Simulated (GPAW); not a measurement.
The K K edge of atom 2 in KBiO3 (Pm-3m), with 12 O at 3.03 Å (cuboctahedral, site symmetry m-3m), was computed in 2 ways: excited-electron core hole (neutral cell) and no core hole. Program and functional: GPAW, LDA, without spin-orbit coupling, Gaussian full width 0.9 eV up to 4 eV, rising linearly to 3.5 eV at 25 eV; cells of 5 and 20 atoms (the run without a hole in the smaller).

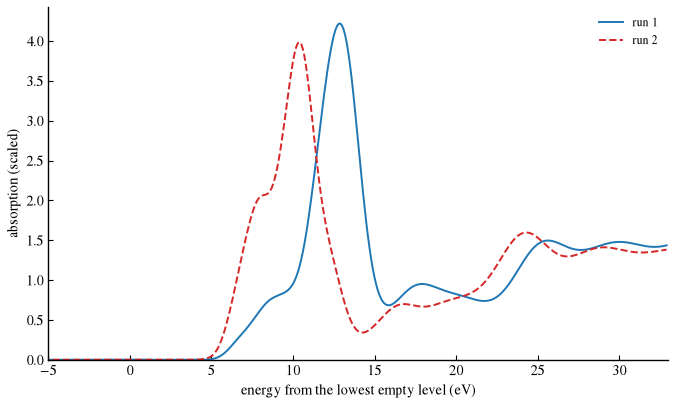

Each run is counted from its own lowest empty level or Fermi level and scaled to a mean of 1 over its first 20 eV.

Which run is which?

Run 1: no core hole (area from −2 to 6 eV 0.1, main maxima 12.9 eV (4.22), 17.9 eV (0.95) and 25.6 eV (1.50)). Run 2: excited-electron core hole (neutral cell) (area from −2 to 6 eV 0.2, main maxima 10.4 eV (3.99) and 24.3 eV (1.60)). With each curve scaled to its own mean, the area from −2 to 6 eV with the hole is 0.2 against 0.1, and the centre of weight from −1 to 20 eV moves by -2.0 eV: the hole pulls the absorber's empty states down.

What the underlying runs cost (GPAW, LDA, KBiO3, cutoff 500 eV), all on 4 MPI ranks of Arm Neoverse V2, shared host:

| run | atoms | k-mesh | spectrum's k-mesh | empty bands | core hole | wall time |
| --- | --- | --- | --- | --- | --- | --- |
| SCF | 5 | 6×6×6 | – | – | – | 7.9 s |
| core-level spectrum | 5 | 8×8×8 | 7×7×7 | 50 | – | 23 s |
| core-level spectrum | 20 | 4×4×4 | 5×5×5 | 189 | XCH | 5.1 min |

[Hosts, paths, dates, database ids (printed as entryN), source tags and the programs' standing remarks are cut or masked in the printed files.]

[Lists of maxima count a maximum above −3 eV only where it reaches 4 % of the highest in the window and stands out from its surroundings by 2 % of it (1.5 % where it reaches 55 %); shoulders and weaker maxima are passed over, and of the rest the first, up to two pre-edge ones and the few strongest are named.]
